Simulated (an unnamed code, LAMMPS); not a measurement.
## Liquid ethyl methyl carbonate at 300 K (120 atoms): cheaper and dearer calculations compared

One fixed geometry of liquid ethyl methyl carbonate at 300 K (120 atoms) is solved on a ladder of settings. A setting counts as converged where the r.m.s. difference of forces stays under 1 % of the r.m.s. force.

Program: the unnamed code. Level of theory: Kohn-Sham DFT, PBE+D3(BJ), PAW (set soft_2), plane waves. Results are calculated unless marked as measured.

## Step 1: Set-up

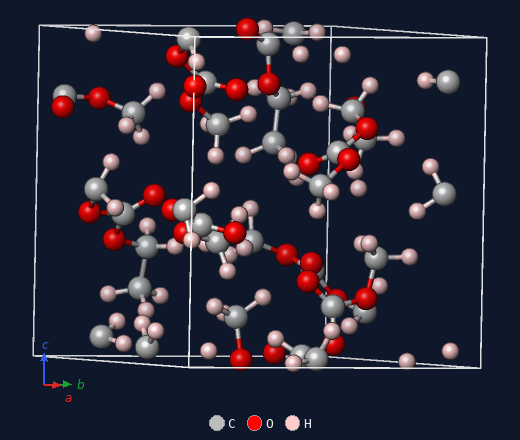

The starting structure, seen slightly off an axis (carbon light grey, oxygen red, hydrogen pink). Bonds to atoms that aren't drawn are left out. Some periodic images of atoms are drawn too.

The cell holds 120 atoms: 32 C, 24 O and 64 H. Its edges and angles: a = 11.104 Å, b = 11.104 Å, c = 11.104 Å, α = 90.0°, β = 90.0°, γ = 90.0°. 8 ethyl methyl carbonate placed at random, at 1.01 g/cm³; overlaps pushed apart, then 10 ps at 450 K with MMFF94 bonds, angles, torsions, charges and radii (Halgren, J. Comput. Chem. 17, 490 (1996)) in harmonic and 12-6 forms. Snapshot after 20 ps at 300 K and fixed volume.

What the set-up can't give: The network of contacts between molecules at the start is that of the classical potential that made the cell, and needn't be the one that DFT or experiment would give. The density was typed from a rule of thumb and may lie off the real one at this temperature. Only the Γ point is sampled in the main run, in a cell whose shortest periodic width is 11 Å.

## Step 2: How the cell was made

A classical potential supplies the starting structure, since it reaches far longer times than DFT.

This step: classical MD, MMFF94 bonds, angles, torsions, charges and radii (Halgren, J. Comput. Chem. 17, 490 (1996)) in harmonic and 12-6 forms (LAMMPS 22 Jul 2025 - Update 4).

Contents of in.lmp:

```
# liquid ethyl methyl carbonate
units real
atom_style full
boundary p p p
bond_style harmonic
angle_style harmonic
dihedral_style opls
improper_style harmonic
special_bonds lj 0 0 0.5 coul 0 0 0.75
read_data data.lmp
neigh_modify delay 0 every 1 check yes one 4000
comm_modify cutoff 12.0
timestep 0.5
thermo_style custom step time temp pe press density
thermo_modify norm yes
# push overlapping molecules apart
pair_style soft 2.6
pair_coeff * * 0.0
variable a equal ramp(1,60)
fix ad all adapt 1 pair soft a * * v_a
velocity all create 450 878621 mom yes dist gaussian
fix lim all nve/limit 0.03
fix lan all langevin 450 450 50 878622 zero yes
thermo 1000
run 3000 post no
unfix ad
pair_style lj/cut/coul/long 9.0
pair_modify mix arithmetic tail yes
pair_coeff 1 1 0.0678 3.3680   # C
pair_coeff 2 2 0.0763 3.0430   # O
pair_coeff 3 3 0.0678 3.4070   # C
pair_coeff 4 4 0.0763 2.9870   # O
pair_coeff 5 5 0.0216 2.5400   # H
kspace_style pppm 1.0e-4
# [... 17 lines left out ...]
compute msd all msd com yes
thermo 5000
fix md all nvt temp 300 300 100
run 20000 post no
print "== T300: mean square displacement over the hold $(c_msd[4]:%.2f) A^2"
unfix md
uncompute msd
write_dump all custom T300.dump id type xs ys zs modify sort id
```

The run is started by

```
> lmp -in in.lmp -log none -nocite
```

Numbers of over 12 decimals in the logs are rounded to 6 here.

The program printed:

```text
LAMMPS (22 Jul 2025 - Update 4)
Reading data file ...
  orthogonal box = (0 0 0) to (11.10443 11.10443 11.10443)
  120 atoms
  orthogonal box = (0 0 0) to (11.10443 11.10443 11.10443)
  112 bonds
  184 angles
  152 dihedrals
  8 impropers
   Step          Time           Temp          PotEng         Press         Density
         0   0              450            0.19619969     1547.4497      1.010001
      1000   500            406.95089      1.2411171      15146.274      1.010001
      2000   1000           467.00383      1.198192       20107.285      1.010001
      3000   1500           454.43298      1.3297785      18510.504      1.010001
PPPM initialization ...
  G vector (1/distance) = 0.28726708
  grid = 6 6 6
  estimated relative force accuracy = 3.7399726e-05
   Step          Time           Temp          PotEng         Press         Density
[... 14 lines left out ...]
      2000   1000           332.0936      -1.8885775      5178.6678      1.010001
   Step          Time           Temp          PotEng         Press         Density
      2000   1000           332.0936      -1.8885775      5178.6678      1.010001
[... 5 lines left out ...]
   Step          Time           Temp          PotEng         Press         Density
[... 4 lines left out ...]
   Step          Time           Temp          PotEng         Press         Density
[... 2 lines left out ...]
     25000   24000          328.07681     -2.2690853      566.97849      1.010001
     30000   29000          301.90613     -2.4461233     -2808.7123      1.010001
     35000   34000          315.43429     -2.3319761      4870.6527      1.010001
     37000   36000          314.12513     -2.3725849     -1118.2757      1.010001
== T300: mean square displacement over the hold 4.70 A^2
```

The input also reads data.lmp (atoms, bonds and types; not printed here).

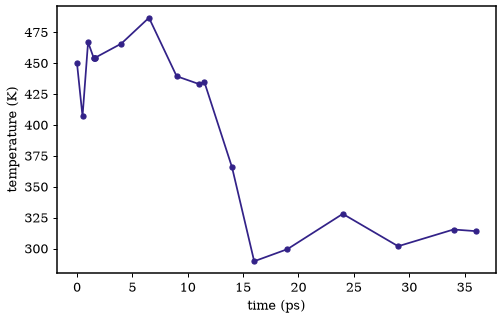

Temperature against time.

## Step 3: Plane-wave single point

The first run fixes the reference, at a cutoff of 420 eV.

Contents of input.yaml:

```yaml
crystal:
  lattice:
    - [11.10443, 0.0, 0.0]
    - [0.0, 11.10443, 0.0]
    - [0.0, 0.0, 11.10443]
  atoms:
    - { symbol: C, position: [0.69295, 0.02057, 0.05035] }
    - { symbol: C, position: [0.70685, 0.13569, 0.98351] }
    - { symbol: O, position: [0.59422, 0.1565, 0.9281] }
    - { symbol: C, position: [0.59722, 0.25358, 0.84751] }
    - { symbol: O, position: [0.68494, 0.3144, 0.8303] }
    - { symbol: O, position: [0.4902, 0.26113, 0.78866] }
    - { symbol: C, position: [0.48129, 0.36171, 0.71692] }
    - { symbol: H, position: [0.77671, 0.00362, 0.1028] }
    - { symbol: H, position: [0.6236, 0.0391, 0.11948] }
    - { symbol: H, position: [0.65281, 0.93296, 0.0078] }
    - { symbol: H, position: [0.7795, 0.12496, 0.91672] }
    - { symbol: H, position: [0.74299, 0.2046, 0.04148] }
    - { symbol: H, position: [0.51045, 0.34017, 0.62374] }
    - { symbol: H, position: [0.38512, 0.3803, 0.71626] }
    - { symbol: H, position: [0.52021, 0.44467, 0.75045] }
    - { symbol: C, position: [0.81314, 0.53632, 0.02017] }
    - { symbol: C, position: [0.68295, 0.55609, 0.02391] }
    - { symbol: O, position: [0.66063, 0.67631, 0.05983] }
    - { symbol: C, position: [0.62942, 0.68765, 0.17216] }
    - { symbol: O, position: [0.61804, 0.6069, 0.24824] }
    - { symbol: O, position: [0.61574, 0.80861, 0.19719] }
    - { symbol: C, position: [0.62464, 0.83559, 0.3194] }
    - { symbol: H, position: [0.83895, 0.44474, 0.00761] }
    - { symbol: H, position: [0.84219, 0.59053, 0.94213] }
    - { symbol: H, position: [0.85656, 0.56514, 0.10662] }
    - { symbol: H, position: [0.63725, 0.48983, 0.07508] }
    - { symbol: H, position: [0.64484, 0.55323, 0.93637] }
    - { symbol: H, position: [0.6582, 0.93202, 0.32485] }
    - { symbol: H, position: [0.53462, 0.83472, 0.36002] }
    - { symbol: H, position: [0.69107, 0.77605, 0.36626] }
    - { symbol: C, position: [0.5566, 0.82505, 0.67735] }
    - { symbol: C, position: [0.62359, 0.74668, 0.76401] }
    - { symbol: O, position: [0.74349, 0.73251, 0.71604] }
    - { symbol: C, position: [0.74628, 0.63473, 0.64278] }
    - { symbol: O, position: [0.66179, 0.57955, 0.60508] }
    - { symbol: O, position: [0.86598, 0.6066, 0.62601] }
    - { symbol: C, position: [0.88031, 0.50445, 0.54595] }
    - { symbol: H, position: [0.5628, 0.79015, 0.58077] }
    - { symbol: H, position: [0.45332, 0.83386, 0.68888] }
    - { symbol: H, position: [0.59363, 0.91431, 0.68149] }
    - { symbol: H, position: [0.57261, 0.66352, 0.78453] }
    - { symbol: H, position: [0.63384, 0.79931, 0.84206] }
    - { symbol: H, position: [0.82542, 0.52406, 0.46918] }
    - { symbol: H, position: [0.97666, 0.48938, 0.53105] }
    - { symbol: H, position: [0.85278, 0.41902, 0.58876] }
    - { symbol: C, position: [0.33397, 0.05481, 0.0697] }
    - { symbol: C, position: [0.34614, 0.9493, 0.14756] }
    - { symbol: O, position: [0.22828, 0.91428, 0.17882] }
    - { symbol: C, position: [0.23926, 0.82492, 0.26784] }
    - { symbol: O, position: [0.33335, 0.76969, 0.29365] }
    - { symbol: O, position: [0.1246, 0.79641, 0.31168] }
    - { symbol: C, position: [0.12108, 0.67721, 0.35205] }
    - { symbol: H, position: [0.42309, 0.08374, 0.05223] }
    - { symbol: H, position: [0.28749, 0.03166, 0.98523] }
    - { symbol: H, position: [0.28916, 0.13158, 0.11528] }
    - { symbol: H, position: [0.40085, 0.9678, 0.22791] }
    - { symbol: H, position: [0.39453, 0.87098, 0.10635] }
    - { symbol: H, position: [0.10235, 0.68084, 0.45055] }
    - { symbol: H, position: [0.04495, 0.64195, 0.30911] }
    - { symbol: H, position: [0.19045, 0.61525, 0.33412] }
    - { symbol: C, position: [0.27111, 0.66661, 0.6554] }
    - { symbol: C, position: [0.26023, 0.68631, 0.79027] }
    - { symbol: O, position: [0.34688, 0.60536, 0.83662] }
    - { symbol: C, position: [0.34136, 0.60386, 0.95658] }
    - { symbol: O, position: [0.2843, 0.67438, 0.02024] }
    - { symbol: O, position: [0.39168, 0.50366, 0.00294] }
    - { symbol: C, position: [0.36911, 0.49578, 0.13144] }
    - { symbol: H, position: [0.36505, 0.65956, 0.61994] }
    - { symbol: H, position: [0.22448, 0.58756, 0.61646] }
    - { symbol: H, position: [0.22831, 0.74135, 0.61095] }
    - { symbol: H, position: [0.17333, 0.65, 0.81845] }
    - { symbol: H, position: [0.27785, 0.77688, 0.81333] }
    - { symbol: H, position: [0.39884, 0.571, 0.19214] }
    - { symbol: H, position: [0.27011, 0.50829, 0.13915] }
    - { symbol: H, position: [0.39716, 0.4065, 0.16413] }
    - { symbol: C, position: [0.9327, 0.90088, 0.52439] }
    - { symbol: C, position: [0.91128, 0.02355, 0.47272] }
    - { symbol: O, position: [0.78403, 0.0501, 0.46933] }
    [... 36 atom lines left out ...]
    - { symbol: H, position: [0.02267, 0.7589, 0.99363] }
    - { symbol: H, position: [0.87166, 0.86165, 0.86546] }
    - { symbol: H, position: [0.01085, 0.85499, 0.78464] }
    - { symbol: H, position: [0.18374, 0.31022, 0.80768] }
    - { symbol: H, position: [0.23291, 0.181, 0.70507] }
    - { symbol: H, position: [0.11864, 0.29351, 0.66772] }
kpoints:
  mp_grid: { grid: [1, 1, 1] }
hamiltonian:
  xc: pbe
  dispersion: d3bj
scf:
  occupations: { method: fermi_dirac, width: 0.05 }
output:
  forces: true
  stress: true
  populations: true
  dos:
    method: { smearing: { sigma: 0.1 } }
    de: 0.1
    projected: { site_lists: { C: [C], H: [H], O: [O] } }
  eigenvalues: true
  write_density: true
  write_potential: true
  volumetric_format: npy
  elf: true
```

The run is started by

```
> dft run input.yaml --threads 4 --pin off --max-ram 8192MiB --backend cpu --events-out ev --progress --plain --runs-dir out
```

The program printed:

```text
Engine: dft, aarch64-unknown-linux-gnu
Pseudopotentials: kind: paw
Pseudopotential: C, paw, valence charge 4, recommended cutoff 420 eV (normal), C.paw
Pseudopotential: O, paw, valence charge 6, recommended cutoff 420 eV (normal), O.paw
Pseudopotential: H, paw, valence charge 1, recommended cutoff 420 eV (normal), H.paw
[... 5 lines on functional and potentials left out ...]
Crystal: 120 atoms, lattice volume = 1369.269 Å³
Basis set: ecut = 420 eV, 26865 PW (Γ), exchange–correlation on 150×150×150 points (8 copies of the dense FFT grid, shifted against one another)
Bands: 288, of which v1, the nominal top of the filled ones, is band 168 counted from 1 (167 counted from 0)
Symmetry: 1 space group operations
Space group: P1 (ITA 1), of the structure as read, at distance tolerance 1.1e-4 Å
k-points: 1
[... 7 lines on functional and potentials left out ...]
Initial density: superposition of atomic densities (neutral atoms: chi_scale 0, normalization atom), corrected by the library's trained network
Initial wavefunctions: pseudopotential atomic-orbital guess
Functional: x = pbe(κ = 0.804, μ = 0.219515), c = pbe(β = 0.066725)
SCF iter   1: F=—  HF=-22663.419017 eV  |F-HF|=—  |Δ(HF+E_count)|=         —  Δρ=4.35e-3  dr2=2.75e-1  ethr=1.77e-3  ⟨swp⟩=6.0  Hψ=1325  notcnv=0  defer=20
preconditioner: auto → Resta (q_TF=auto, 2.159 Å⁻¹)  ε∞=2.3  [insulator: Δε(μ)=5.390 eV  Ē_g=15.829 eV  σ=0.050 eV  W_gap=1.00  n_scr=250 (ndim 8)  ℏωp=18.0 eV  f_vac=0.295  D(μ)=0.00/eV (n_scr^D=0)  ε∞_Penn≈2.3]
SCF iter   2: F=—  HF=-22663.383383 eV  |F-HF|=—  |Δ(HF+E_count)|=   3.56e-2  Δρ=2.16e-3  dr2=6.66e-2  ethr=8.17e-5  ⟨swp⟩=2.0  Hψ=429  notcnv=0  defer=114
SCF iter   3: F=—  HF=-22663.390224 eV  |F-HF|=—  |Δ(HF+E_count)|=   6.84e-3  Δρ=1.42e-3  dr2=2.81e-2  ethr=1.98e-5  ⟨swp⟩=2.0  Hψ=346  notcnv=0  defer=114
SCF iter   4: F=—  HF=-22663.385742 eV  |F-HF|=—  |Δ(HF+E_count)|=   4.48e-3  Δρ=4.16e-4  dr2=2.85e-3  ethr=8.37e-6  ⟨swp⟩=2.0  Hψ=339  notcnv=0  defer=114
SCF iter   5: F=—  HF=-22663.385381 eV  |F-HF|=—  |Δ(HF+E_count)|=   3.61e-4  Δρ=1.70e-4  dr2=4.72e-4  ethr=8.48e-7  ⟨swp⟩=2.0  Hψ=324  notcnv=0  defer=114
SCF iter   6: F=—  HF=-22663.385292 eV  |F-HF|=—  |Δ(HF+E_count)|=   8.89e-5  Δρ=8.16e-5  dr2=8.43e-5  ethr=1.40e-7  ⟨swp⟩=2.0  Hψ=341  notcnv=0  defer=114
SCF iter   7: F=—  HF=-22663.383902 eV  |F-HF|=—  |Δ(HF+E_count)|=   1.39e-3  Δρ=2.44e-5  dr2=7.30e-6  ethr=2.51e-8  ⟨swp⟩=2.0  Hψ=454  notcnv=0  defer=114
SCF iter   8: F=—  HF=-22663.383903 eV  |F-HF|=—  |Δ(HF+E_count)|=   6.41e-7  Δρ=1.48e-5  dr2=2.67e-6  ethr=2.17e-9  ⟨swp⟩=2.0  Hψ=341  notcnv=0  defer=114
SCF iter   9: F=—  HF=-22663.383903 eV  |F-HF|=—  |Δ(HF+E_count)|=   3.94e-7  Δρ=4.02e-6  dr2=2.11e-7  ethr=7.93e-10  ⟨swp⟩=2.0  Hψ=341  notcnv=0  defer=114
SCF iter  10: F=-22663.383903 eV  HF=-22663.383903 eV  |F-HF|=2.02e-8  |Δ(HF+E_count)|=   6.14e-9  Δρ=1.82e-6  dr2=4.20e-8  ethr=2.98e-11  ⟨swp⟩=18.0  Hψ=2386  notcnv=0
SCF 1 converged in 10 iterations: F = -22663.383903 eV  dr2 = 4.20e-8
  greatest PAW one-centre occupation: 0.879 electrons in one spin orbital (limit 2), on the O atom at site 34 (counted from 0), in its partial waves of l = 0
WARN: The input density's exchange-correlation potential varies sharply where the density is thin. Do not read a vacuum level from v_tot or v_xc, or from such a field of the output density. On a cell that repeats whose density bears no net charge and no dipole along the vacuum's axis use v_es (v_loc + v_h of the components); [...]
SCF converged after 10 iterations
Free energy (F): -22663.383903 eV
Harris-Foulkes:  -22663.383903 eV  (|F-HF|=2.02e-8)
Internal energy: -22663.383903 eV  (E = F + TS)
E sigma→0 (E₀):  -22663.383903 eV
Fermi energy:    0.682113 eV
--- Per-component energies (eV) ---
  E_band       = -3026.774425
  E_kinetic    = 8006.780750
  E_local      = -29732.206827  (includes V_loc(G=0)·N_el)
  E_nonlocal   = 2131.899376
  E_hartree    = 11286.041584
  E_xc         = -3865.357062
  E_vxc        = -4879.073008  (∫ρ·V_xc dr)
  E_paw        = -7013.943647  (= ΣΔE_a)
  E_vpaw       = -1126.232608  (= ΣTr[D̂ρ^β])
  E_aug_tail   = -0.029029  (compensation charges beyond the density's cutoff)
  E_ewald      = -3471.440911
  E_disp       = -5.128137  (pairwise vdW)
  E_smearing   = -0.000000  (= −TS)
  E_closure    = -0.000000  (closes the sum)
  Σ components = -22663.383903   (vs F -22663.383903, Δ=0.00e0)
--- Forces (eV/Å), atoms counted from 1 ---
  atom   1  C     -1.01823552    -1.44376110     1.55523976
  atom   2  C      1.31144498    -1.68559138    -1.28511415
  atom   3  O     -0.75903153     1.98376341    -1.35142082
  atom   4  C     -0.53946815    -1.75746510     0.43594768
  atom   5  O      0.44248991     0.69770950    -0.02728983
  atom   6  O      1.27962505    -1.52281043     2.28233826
  atom   7  C     -1.28074106     1.20092808    -1.97194441
  atom   8  H     -0.37115135    -0.32740088    -0.43255754
  atom   9  H      0.14714935    -0.16580250     0.17418377
  atom  10  H      1.25346246     1.79832356     0.12350794
  atom  11  H     -0.23912000     0.13811224    -0.38810458
  atom  12  H     -0.44152184     0.88131869     0.59307436
  atom  13  H      0.02618567     0.33300781     0.37313114
  atom  14  H     -0.35927495     0.07128572    -0.43051168
[...]
atom 119  H      0.07434987     0.46063824     0.42791312
  atom 120  H      0.86389871     0.06730272    -0.35513436
  max |Σ_I F_I| component: 6.07e-5 eV/Å
--- Stress (GPa, compression-positive) ---
       -0.054574      -0.182388      -0.184908
       -0.182388       1.011813      -1.174180
       -0.184908      -1.174180       1.443434
  P = ⅓ Tr σ = 0.8002 GPa (8.002 kbar)
--- Band table (eV) ---
  k-point 0: bands = ["-24.4177", "-24.3466", "-24.1164", "-24.1062", [... 272 levels ...], "10.1676", "10.1888", "10.2881", "10.3306", "10.3784", "10.4198", "10.4609", "10.5338", "10.6054", "10.6271", "10.6612", "10.7209"]
--- Löwdin populations: 120 sites ---
  site symbol       q [e]
     0      C      4.4247
     1      C      4.0570
     2      O      6.2894
[...]
119      H      0.7989
  spilling = 0.013629 (of n_electrons = 336.000000)
```

Wall time 14 s (4 threads of Arm Neoverse V2, shared host); peak memory 1.4 GiB; 55 s of CPU time.

The program notes that the exchange-correlation potential is rough where the density is thin.

Read from the output:

- free energy: -22663.3839 eV
- free energy per atom: -188.8615 eV/atom
- SCF cycles: 10
- pressure: 0.8002 GPa
- r.m.s. force component: 0.9001 eV/Å
- longest force: 3.858 eV/Å
- Fermi energy: 0.6821 eV
- gap (highest filled to lowest empty level): 5.343 eV
- spilling of the projection: 0.01363

The r.m.s. force component of 0.90 eV/Å and the pressure of 0.80 GPa set the scale for the differences below.

## Step 4: Functional RPBE+D3(BJ)

This functional strengthens the gradient correction of exchange, which tends to weaken binding against PBE. Besides, the parameters of the dispersion term change with the functional.

This step: Kohn-Sham DFT, RPBE+D3(BJ), PAW (set soft_2), plane waves (unnamed code).

input.yaml, the sections that differ from step 3:

```yaml
hamiltonian:
  xc: rpbe
  dispersion: d3bj
output:
  forces: true
  stress: true
  populations: true
  dos:
    method: { smearing: { sigma: 0.15 } }
    de: 0.1
    projected: { site_lists: { C: [C], H: [H], O: [O] } }
  eigenvalues: true
# crystal, kpoints, scf: as in step 3
```

The program printed:

```text
[...]
Crystal: 120 atoms, lattice volume = 1369.269 Å³
Basis set: ecut = 420 eV, 26865 PW (Γ), exchange–correlation on 150×150×150 points (8 copies of the dense FFT grid, shifted against one another)
Bands: 288, of which v1, the nominal top of the filled ones, is band 168 counted from 1 (167 counted from 0)
Symmetry: 1 space group operations
[...]
k-points: 1
[...]
SCF iter   1: F=—  HF=-22766.774315 eV  |F-HF|=—  |Δ(HF+E_count)|=         —  Δρ=5.41e-3  dr2=3.40e-1  ethr=1.77e-3  ⟨swp⟩=6.0  Hψ=1326  notcnv=0  defer=18
[...]
SCF iter   9: F=—  HF=-22766.713070 eV  |F-HF|=—  |Δ(HF+E_count)|=   6.50e-7  Δρ=4.30e-6  dr2=2.38e-7  ethr=7.37e-10  ⟨swp⟩=2.0  Hψ=336  notcnv=0  defer=114
SCF iter  10: F=-22766.713070 eV  HF=-22766.713070 eV  |F-HF|=4.28e-8  |Δ(HF+E_count)|=   8.63e-8  Δρ=1.69e-6  dr2=3.66e-8  ethr=2.98e-11  ⟨swp⟩=14.0  Hψ=1759  notcnv=0
SCF 1 converged in 10 iterations: F = -22766.713070 eV  dr2 = 3.66e-8
[...]
SCF converged after 10 iterations
Free energy (F): -22766.713070 eV
[...]
Internal energy: -22766.713070 eV  (E = F + TS)
E sigma→0 (E₀):  -22766.713070 eV
Fermi energy:    0.805422 eV
[...]
Σ components = -22766.713070   (vs F -22766.713070, Δ=0.00e0)
--- Forces (eV/Å), atoms counted from 1 ---
  atom   1  C     -1.07001391    -1.58406085     1.67729266
  atom   2  C      1.53433518    -1.58920417    -1.31118626
  atom   3  O     -0.94106940     1.84401372    -1.29226488
  atom   4  C     -0.52518533    -1.76655436     0.45806256
[...]
atom 120  H      0.87421505     0.06702939    -0.36280178
  max |Σ_I F_I| component: 8.65e-5 eV/Å
--- Stress (GPa, compression-positive) ---
        0.512750      -0.204532      -0.158982
       -0.204532       1.669810      -1.295133
       -0.158982      -1.295133       1.893404
  P = ⅓ Tr σ = 1.3587 GPa (13.587 kbar)
--- Band table (eV) ---
[...]
--- Löwdin populations: 120 sites ---
  site symbol       q [e]
     0      C      4.4105
     1      C      4.0468
     2      O      6.2920
[...]
119      H      0.8023
  spilling = 0.014066 (of n_electrons = 336.000000)
```

Elapsed: 14 s, on 4 threads; peak memory 1.4 GiB.

Forces differ from the reference by 91 meV/Å r.m.s., 10 % of their size; the pressure by +0.56 GPa and the gap by -0.0053 eV.

[end of part 1 of 3]

[Logs are printed without paths, hosts, clocks, repeated set-up lines and the standing remarks that a program may print on its own settings, such as how far it seeks lower states.]

[Hosts, paths, dates, database ids (printed as entryN), source tags and the programs' standing remarks are cut or masked in the printed files.]

[The MMFF94 radii named for the starting cell were scaled by 0.96; in molecules described by MMFF94, hydrogen bound to N, O or S took a small fixed 12-6 site in their place.]
